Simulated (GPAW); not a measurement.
# Local fields in the dielectric function of GaAs (F-43m), part 2 of 2

Aim: the dielectric function of GaAs (F-43m), with and without local fields.

GPAW 26.7.0; PBE and many-body steps on it, plane waves.

So far. Step 4 (ALDA response): The static value is 18.26. Step 5 (RPA response, local-field cutoff (10×10×10 mesh, 60 …): The static value is 17.71.

### Step 6. RPA response, fewer bands (10×10×10 mesh, 6 bands, screening to 50 eV, broadening 0.2 eV)

Level of this step: linear response, RPA, on PBE, plane waves, PAW (GPAW).

File run.py:

```python
import json
import numpy as np
from gpaw.mpi import world
from gpaw.response.df import DielectricFunction

df = DielectricFunction('full.gpw',
    ecut=50,
    nbands=6,
    eta=0.2,
    frequencies={'type': 'nonlinear', 'domega0': 0.05, 'omega2': 10.0},
    intraband=False,
    txt='df.txt')
res = {'optical': {}, 'eels': []}
for d in 'x':
    y0, y = df.get_dielectric_function(direction=d, xc='RPA', filename=None)
    res['optical'][d] = [y0.real, y0.imag, y.real, y.imag]
res['w'] = df.get_frequencies()
for q_c in []:
    res['eels'].append(df.get_eels_spectrum(q_c=q_c, xc='RPA', filename=None))

if world.rank == 0:
    with open('result.json', 'w') as f:
        json.dump(res, f, default=lambda x: x.tolist())
```

On the command line:

```sh
$ mpirun -n 8 gpaw python run.py
```

Numbers of over 12 decimals in the logs are rounded to 6 here.

Log:

```text
Using integrator: PointIntegrator
NonLinearFrequencyDescriptor(from 0.000 to 18.739 eV, 212 points)
Nonperiodic BCs:  [False False False]
Using integrator: PointIntegrator
NonLinearFrequencyDescriptor(from 0.000 to 18.739 eV, 212 points)
Nonperiodic BCs:  [False False False]

Calculating chi0 body with:
    Ground state adapter containing:
    Number of spins: 1
    Number of kpoints: 1000
    Number of irreducible kpoints: 47
    Number of completely occupied states: 4
    Number of partially occupied states: 4
    Occupied states memory: 0.48828125 M / cpu

[...]
Ground state adapter containing:
    Number of spins: 1
    Number of kpoints: 1000
    Number of irreducible kpoints: 47
    Number of completely occupied states: 4
    Number of partially occupied states: 4
    Occupied states memory: 0.48828125 M / cpu

    Linear response parametrization:
    Number of frequency points: 212
    Planewave cutoff: 50.0
    Number of bands: 6
    Number of planewaves: 27
    Broadening (eta): 0.2
Integrating chi0 head and wings.

Symmetries of q_c:
    Direct symmetries (Uq -> q): 24
    Indirect symmetries (TUq -> q): 24
In total 48 allowed symmetries.

  [... matrices ...]
47 groups of equivalent kpoints. 95.3% reduction.

Integral kind: spectral function wings
```

Elapsed: 2.9 s, on 8 MPI ranks of Arm Neoverse V2, shared host; peak memory 1.1 GiB; 21 s of CPU time.

This step gave:

```yaml
eps_at_zero_frequency: 16.60
the_same_without_local_fields: 17.24
```

### Step 7. RPA response, scissors (10×10×10 mesh, 60 bands, screening to 50 eV, broadening 0.2 eV)

Edit run.py of step 6 so:

```diff
@@ -7,3 +7,3 @@
     ecut=50,
-    nbands=6,
+    nbands=60,
     eta=0.2,
@@ -11,2 +11,3 @@
     intraband=False,
+    eshift=1.0,
     txt='df.txt')
```

On the command line:

```sh
$ mpirun -n 8 gpaw python run.py
```

Log:

```text
Using integrator: PointIntegrator
NonLinearFrequencyDescriptor(from 0.000 to 73.126 eV, 364 points)
Nonperiodic BCs:  [False False False]
Using integrator: PointIntegrator
NonLinearFrequencyDescriptor(from 0.000 to 73.126 eV, 364 points)
Nonperiodic BCs:  [False False False]

Calculating chi0 body with:
    Ground state adapter containing:
    Number of spins: 1
    Number of kpoints: 1000
    Number of irreducible kpoints: 47
    Number of completely occupied states: 4
    Number of partially occupied states: 4
    Occupied states memory: 0.48828125 M / cpu

[...]
Ground state adapter containing:
    Number of spins: 1
    Number of kpoints: 1000
    Number of irreducible kpoints: 47
    Number of completely occupied states: 4
    Number of partially occupied states: 4
    Occupied states memory: 0.48828125 M / cpu

    Linear response parametrization:
    Number of frequency points: 364
    Planewave cutoff: 50.0
    Number of bands: 60
    Number of planewaves: 27
    Broadening (eta): 0.2
Integrating chi0 head and wings.

Symmetries of q_c:
    Direct symmetries (Uq -> q): 24
    Indirect symmetries (TUq -> q): 24
In total 48 allowed symmetries.

  [... matrices ...]
47 groups of equivalent kpoints. 95.3% reduction.

Integral kind: spectral function wings
```

The job ended after 3.6 s (8 MPI ranks; peak memory 1 GiB; 27 s of CPU time).

Numbers from this step:

```yaml
eps_at_zero_frequency: 11.92
the_same_without_local_fields: 12.66
```

The static value is 11.92.

The ε₂ has structure finer than the step of the table below, so its rows give means over 2.5 eV, whole bins alone (the curve runs from 0 to 39.8 eV). Peaks (eV: height): xx, no local fields 1.60: 7.96, 3.20: 14.8, 5.20: 26.7, 6.20: 15.9; xx, local fields 1.60: 7.99, 3.20: 14.3, 5.20: 23.2, 6.20: 14.0.

RPA, broadening 0.2 eV. ε₂ against photon energy; means over each step:

```
photon energy (eV)  xx, no local fields  xx, local fields
               2.5                 6.84              6.64
               5.0                 14.9              13.1
               7.5                 6.31              5.93
              10.0                 2.02              1.99
              12.5                0.824             0.918
              15.0                0.417             0.457
              17.5                0.246             0.315
              20.0                0.136             0.205
              22.5               0.0958             0.142
              25.0               0.0694             0.120
              27.5               0.0459             0.104
              30.0               0.0327            0.0731
              32.5               0.0279            0.0547
              35.0               0.0238            0.0553
              37.5               0.0153            0.0336
```

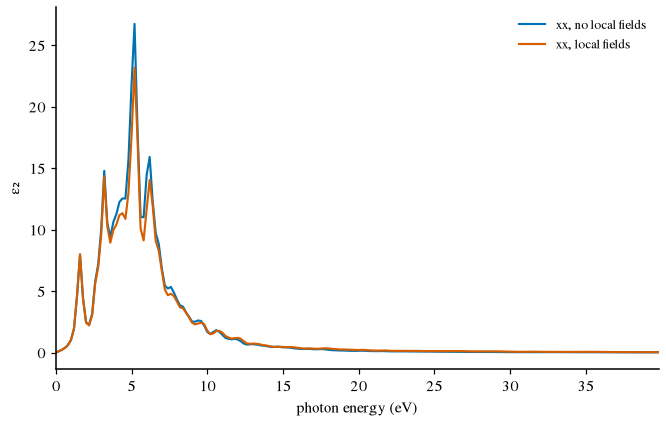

ε₂, plotted against photon energy.

### Step 8. RPA response, unknown integration mode (10×10×10 mesh, 60 bands, screening to 30 eV, broadening 0.2 eV)

Edit run.py of step 7 so:

```diff
@@ -6,3 +6,3 @@
 df = DielectricFunction('full.gpw',
-    ecut=50,
+    ecut=30,
     nbands=60,
@@ -11,3 +11,3 @@
     intraband=False,
-    eshift=1.0,
+    integrationmode='gaussian',
     txt='df.txt')
```

On the command line:

```sh
$ mpirun -n 8 gpaw python run.py
```

Log:

```text

--- the script ended with ---
ValueError: Integration mode "gaussian" not implemented.
```

The job ended after 12 s (8 MPI ranks; peak memory 1.1 GiB).

The run stopped with an error after 12 s.

The program's words: ValueError: Integration mode "gaussian" not implemented.

The fault put into this input: unknown integration mode.

### Step 9. The runs together

Times are wall times on 8 MPI ranks of Arm Neoverse V2, shared host, good to a factor of about two.

```
                                                                                              run   ε(0)  without local fields   time
                                                                                     RPA response  17.32                 18.31  7.9 s
                                                                                    ALDA response  18.26                 18.31  4.4 s
RPA response, local-field cutoff (10×10×10 mesh, 60 bands, screening to 15 eV, broadening 0.2 eV)  17.71                 18.31  3.7 s
        RPA response, fewer bands (10×10×10 mesh, 6 bands, screening to 50 eV, broadening 0.2 eV)  16.60                 17.24  2.9 s
          RPA response, scissors (10×10×10 mesh, 60 bands, screening to 50 eV, broadening 0.2 eV)  11.92                 12.66  3.6 s
```

### Step 10. Outcome

```yaml
rpa_response: ε(0) 17.32
alda_response: ε(0) 18.26
rpa_response_local_field_cutoff_10x10x10_mesh_60_bands_screening_to_15_ev_broadening_0p2_ev: ε(0) 17.71
rpa_response_fewer_bands_10x10x10_mesh_6_bands_screening_to_50_ev_broadening_0p2_ev: ε(0) 16.60
rpa_response_scissors_10x10x10_mesh_60_bands_screening_to_50_ev_broadening_0p2_ev: ε(0) 11.92
```

What this shows: In the optical limit the electronic ε(0) is 17.32, against 18.31 without local fields. ALDA response: ε(0) = 18.26. RPA response, local-field cutoff (10×10×10 mesh, 60 bands, screening to 15 eV, broadening 0.2 eV): ε(0) = 17.71. RPA response, fewer bands (10×10×10 mesh, 6 bands, screening to 50 eV, broadening 0.2 eV): ε(0) = 16.60. RPA response, scissors (10×10×10 mesh, 60 bands, screening to 50 eV, broadening 0.2 eV): ε(0) = 11.92. ε(0) converges slowly with a Γ-centred mesh, and this one is not shown settled. Unless a shift is named, the levels are those of the density functional, and only a kernel with a long-range part can bind an exciton.

[Paths, hosts, dates, memory and timing lines, banners, echoed tables and standing remarks are left out of the program output.]

[Logs are printed without paths, hosts, clocks, repeated set-up lines and the standing remarks that a program may print on its own settings, such as how far it seeks lower states.]

[Runs of the session that timed out or met a known fault of the program may be left out.]

[Hosts, paths, dates, database ids (printed as entryN), source tags and the programs' standing remarks are cut or masked in the printed files.]
